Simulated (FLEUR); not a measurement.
# HfN: 5 runs along one coordinate

System: HfN (P6₃/mmc, 4 atoms in the cell).
Method: Kohn-Sham DFT of a periodic cell, LDA, all-electron, no spin polarisation (FLEUR MaX-R8.1 (later development tree)).

The 5 runs differ only in the geometry, by an even scaling of the cell at fixed fractional positions. The structure derives from a Materials Project entry.

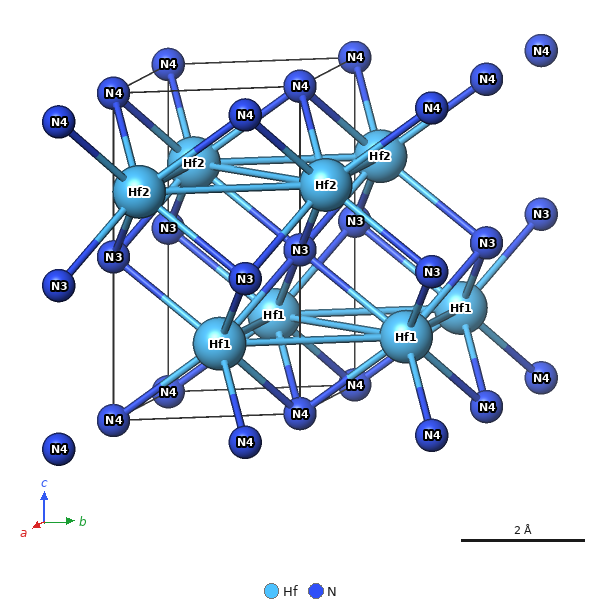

Figure 1. The structure of run 3 (ball-and-stick view of the cell of the calculation, repeated 2 × 2 × 1, seen slightly off an axis; atoms are numbered from 1 in the order of the input). An atom can appear more than once, as a periodic image.

## Input of run 3
```
<?xml version="1.0" encoding="UTF-8" standalone="no"?>
<fleurInput fleurInputVersion="0.39">
   <comment>
      HfN                                                                                                 
   </comment>
   <calculationSetup>
      <cutoffs Kmax="4.9" Gmax="15.2" GmaxXC="15.2" numbands="0"/>
      <scfLoop itmax="60" minDistance="0.00001" maxIterBroyd="15" imix="Anderson" alpha="0.05" precondParam="0.0" spinf="2.0" sdNocoIR="T"/>
      <coreElectrons ctail="T" frcor="F" kcrel="0" coretail_lmax="0"/>
      <xcFunctional name="vwn" relativisticCorrections="F"/>
      <magnetism jspins="1"/>
      <soc l_soc="F" theta="0.0" phi="0.0" spav="F"/>
      <expertModes spex="0" secvar="F"/>
      <geometryOptimization l_f="F" forcealpha="1.0" forcemix="BFGS" epsdisp="0.00001" epsforce="0.00001"/>
      <ldaU l_linMix="F" mixParam="0.05" spinf="1.0"/>
   </calculationSetup>
   <cell>
      <bzIntegration valenceElectrons="62.0" mode="hist" fermiSmearingEnergy="0.00183747">
         <kPointListSelection listName="default-1"/>
         <!-- k-points included here -->
         <xi:include xmlns:xi="http://www.w3.org/2001/XInclude" href="kpts.xml"> </xi:include>
      </bzIntegration>
      <!-- symmetry operations included here -->
      <xi:include xmlns:xi="http://www.w3.org/2001/XInclude" href="sym.xml"> </xi:include>
      <bulkLattice scale="1.0000000000">
         <bravaisMatrix>
            <row-1>    5.9222278610779382     0.0000000000000000     0.0000000000000000</row-1>
            <row-2>   -2.9611139306334557     5.1287997747138103     0.0000000000000000</row-2>
            <row-3>    0.0000000000000000     0.0000000000000000    10.2362074713739784</row-3>
         </bravaisMatrix>
      </bulkLattice>
   </cell>
   <atomSpecies>
      <species name="Hafnium (Hf)" element="Hf" atomicNumber="72">
         <mtSphere radius="2.37" gridPoints="807" logIncrement="0.016"/>
         <atomicCutoffs lmax="10" lnonsphr="10"/>
         <electronConfig flipSpins="F">
            <coreConfig>(1s1/2) (2s1/2) (2p1/2) (2p3/2) (3s1/2) (3p1/2) (3p3/2) (4s1/2) (3d3/2) (3d5/2) (4p1/2) (4p3/2) (4d3/2) (4d5/2)</coreConfig>
            <valenceConfig>(5s1/2) (5p1/2) (5p3/2) (6s1/2) (4f5/2) (4f7/2) (5d3/2) (5d5/2)</valenceConfig>
            <stateOccupation state="(5d3/2)" spinUp="0.400000" spinDown="0.400000"/>
            <stateOccupation state="(5d5/2)" spinUp="0.600000" spinDown="0.600000"/>
         </electronConfig>
         <energyParameters s="6" p="6" d="5" f="4"/>
         <lo type="SCLO" l="0" n="5" eDeriv="0"/>
         <lo type="SCLO" l="1" n="5" eDeriv="0"/>
         <lo type="SCLO" l="2" n="5" eDeriv="2"/>
         <lo type="SCLO" l="3" n="4" eDeriv="2"/>
      </species>
      <species name="Nitrogen (N)" element="N" atomicNumber="7">
         <mtSphere radius="1.47" gridPoints="499" logIncrement="0.021"/>
         <atomicCutoffs lmax="8" lnonsphr="8"/>
         <electronConfig flipSpins="F">
            <coreConfig>(1s1/2)</coreConfig>
            <valenceConfig>(2s1/2) (2p1/2) (2p3/2)</valenceConfig>
            <stateOccupation state="(2p1/2)" spinUp="0.500000" spinDown="0.500000"/>
            <stateOccupation state="(2p3/2)" spinUp="1.000000" spinDown="1.000000"/>
         </electronConfig>
         <energyParameters s="2" p="2" d="3" f="4"/>
         <lo type="SCLO" l="0" n="2" eDeriv="2"/>
         <lo type="SCLO" l="1" n="2" eDeriv="2"/>
         <lo type="SCLO" l="2" n="3" eDeriv="2"/>
      </species>
   </atomSpecies>
   <atomGroups>
      <atomGroup species="Hafnium (Hf)">
         <relPos label="                   1">1.000/3.000 -1.000/3.000 1.000/4.000</relPos>
         <relPos label="                   2">-1.000/3.000 1.000/3.000 -1.000/4.000</relPos>
         <force calculate="T" relaxXYZ="TTT"/>
      </atomGroup>
      <atomGroup species="Nitrogen (N)">
         <relPos label="                   3">.0000000000 .0000000000 1.000/2.000</relPos>
         <relPos label="                   4">.0000000000 .0000000000 .0000000000</relPos>
         <force calculate="T" relaxXYZ="TTT"/>
      </atomGroup>
   </atomGroups>
   <output dos="F" band="F" slice="F">
      <checks vchk="F" cdinf="F"/>
      <bandDOS minEnergy="-.5*Htr" maxEnergy="0.5*Htr" sigma="0.015" storeEVData="T"/>
      <vacuumDOS vacdos="F" integ="F" star="F" nstars="0" locx1="0.0" locy1="0.0" locx2="0.0" locy2="0.0" nstm="0" tworkf="0.0"/>
      <unfoldingBand unfoldBand="F" supercellX="1" supercellY="1" supercellZ="1"/>
      <plotting iplot="0" polar="F">
         <plot TwoD="T" vec1="  1.0  0.0  0.0" vec2="  0.0  1.0  0.0" vec3="  0.0  0.0  1.0" zero="  0.0  0.0  0.0" file="plot"/>
      </plotting>
      <chargeDensitySlicing numkpt="0" minEigenval="0.0" maxEigenval="0.0" nnne="0" pallst="F"/>
      <specialOutput eonly="F"/>
      <moessbauerParams electricFieldGradient="T" isomerShift="T" coreHyperfine="T" valenceHyperfine="T"/>
      <magneticCircularDichroism mcd="F" energyLo="-10.0" energyUp="0.0"/>
   </output>
  <!-- We include the file relax.xml here to enable relaxations (see documentation) -->
  <xi:include xmlns:xi="http://www.w3.org/2001/XInclude" href="relax.xml"> <xi:fallback/> </xi:include>
</fleurInput>
```

Command:
```bash
inpgen -f crystal.txt -profile fastHighL; fleur_MPI
```

Run 4 has the same physical settings and fractional positions; its lattice vectors (Å) are:
```
   3.175148    0.000000    0.000000
  -1.587574    2.749759    0.000000
   0.000000    0.000000    5.488049
```

## Results, with one run withheld

```csv
run,volume per atom (Å³),"free energy per atom, from the lowest run given (meV)"
1,10.827,8.34
2,11.057,0.00
3,11.518,10.04
4,11.979,?
5,12.209,78.81
```

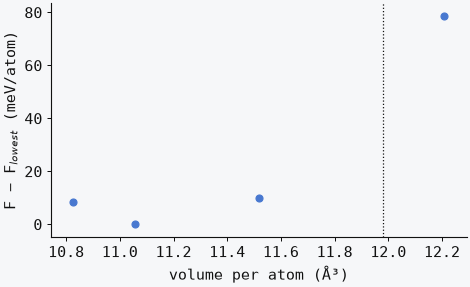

Figure 2. Free energy per atom of the runs given; the dotted line marks run 4.

Estimate the energy of run 4 from the others.

A quadratic polynomial in V^(−2/3) (the Birch–Murnaghan form), fitted to the 4 runs given, misses them by at most 0.07 meV per atom. With x = V^(−2/3) − 0.19762 Å⁻², it reads F = 3.7316 − 3161 x + 5.7281e+05 x² (meV per atom). At run 4 it gives 49.67 meV per atom, and the run itself gives 49.66. The fit has its minimum at 11.149 Å³ per atom, where V d²F/dV² gives 294 GPa. Cell shape and fractional positions are held, so this is the stiffness under even scaling; the relaxed bulk modulus wasn't computed.

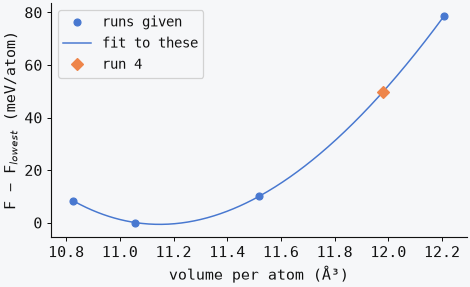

Figure 3. The fit and the withheld run.

## Output (run 4)
```
Welcome to FLEUR        (www.flapw.de)
      MaX-Release 8.1          (www.max-centre.eu)

 ========== k-point set info ==========
 Selected k-point list: default-1
 k-point list type: mesh
 10 x 10 x 5
 Number of k points: 42

 ------------Calculation Setup---------------------------
 Number of MPI-tasks      :            1
 Number of PE/node        :            1
 Number of OMP-threads    :            1
 Most efficient MPI parallelization for:
           1           2           3           6           7          14          21          42
 Additional eigenvalue parallelization possible
 Number of basis functions:          777
 Approximate size of matrices (H+S) per k-point:         0.009 GB
 --------------------------------------------------------

 Iteration:     1   Distance:      25.71787691 me/bohr^3

 Iteration:     2   Distance:      21.48823513 me/bohr^3

 Iteration:     3   Distance:       7.98803979 me/bohr^3

 Iteration:     4   Distance:       6.32785958 me/bohr^3

 Iteration:     5   Distance:       3.45671920 me/bohr^3

 Iteration:     6   Distance:       0.55386988 me/bohr^3

 Iteration:     7   Distance:       0.49074569 me/bohr^3

 Iteration:     8   Distance:       0.06526189 me/bohr^3

 Iteration:     9   Distance:       0.04189686 me/bohr^3

 Iteration:    10   Distance:       0.01017873 me/bohr^3

 Iteration:    11   Distance:       0.00375423 me/bohr^3

 Iteration:    12   Distance:       0.00151962 me/bohr^3

 Iteration:    13   Distance:       0.00013412 me/bohr^3

 Iteration:    14   Distance:       0.00011816 me/bohr^3

 Iteration:    15   Distance:       0.00000669 me/bohr^3

 ********************************************************************
 Run finished successfully
 Stop message:
   all done
 ********************************************************************
```

Notes: Spin–orbit coupling is left out, which matters for Hf.

Timing: 5 timed runs behind this (LDA equation of state; inputs of 4 atoms) took 1.7 to 2.1 min of wall time each (median 1.9 min), on one thread of Arm Neoverse V2. The hosts were shared with other jobs.
